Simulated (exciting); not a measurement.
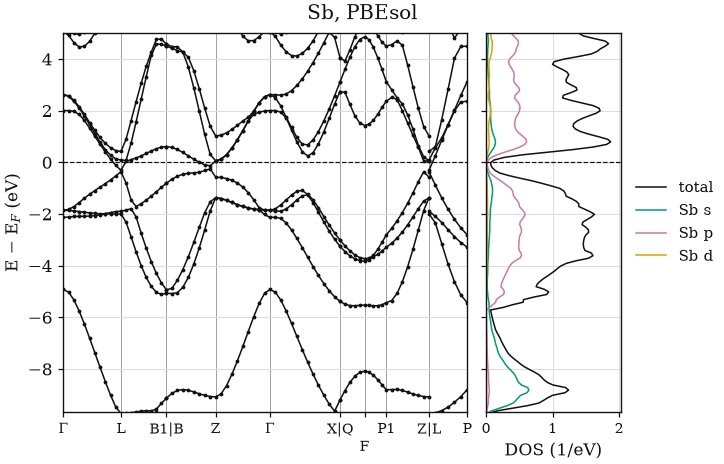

Band structure and density of states. Energies are counted from the Fermi level. The partial curves are projected inside the muffin-tin spheres; the rest of the total lies in parts that aren't drawn and between the spheres.

Q: What lattice type does the k path imply?

A: A rhombohedral lattice: the path Γ–L–B1|B–Z–Γ–X|Q–F–P1–Z|L–P runs through the special points of its Brillouin zone.

System: Sb, space group R-3m (No. 166), 2 atoms in the primitive cell; a = 4.308 Å, c = 11.274 Å (hexagonal axes).

Computed with exciting sodium: PBEsol, all-electron LAPW+lo, shipped species files, valence relativity iora*, no spin polarisation, no spin-orbit coupling, 8×8×8 k mesh, Fermi-Dirac smearing of 0.05 eV.

Q: Is there a gap at the Fermi level?

A: A metal: bands cross the Fermi level along this path.

Q: Which levels at P1 lie nearest to the Fermi level?

A: At P1 the nearest levels lie 2.81 eV below and 2.37 eV above the Fermi level.

Q: What is the density of states at the Fermi level?

A: The density of states is about 0.088 per eV and cell at the Fermi level (mean within 0.1 eV) and changes fast nearby: within 0.3 eV it runs from 0.07 to 0.58 per eV and cell.

Spin-orbit coupling is left out, which matters for Sb. Bands are joined in order of energy, so crossings between the computed points show as kinks or gaps. In reduced coordinates of the cell that was run, L is (0.5, 0, 0), B1 is (0.5, 0.24, −0.24), B is (0.76, 0.5, 0.24), Z is (0.5, 0.5, 0.5), X is (0.37, 0, −0.37), Q is (0.63, 0.37, 0), F is (0.5, 0.5, 0), P1 is (0.63, 0.63, 0.24) and P is (0.76, 0.37, 0.37).

Cost: the PBEsol band structure behind this (2 atoms in its input) needed 3.5 min of wall time on one thread of Arm Neoverse V2. Launch command: `OMP_NUM_THREADS=1 exciting_smp`. The host was shared, so the time is rough.
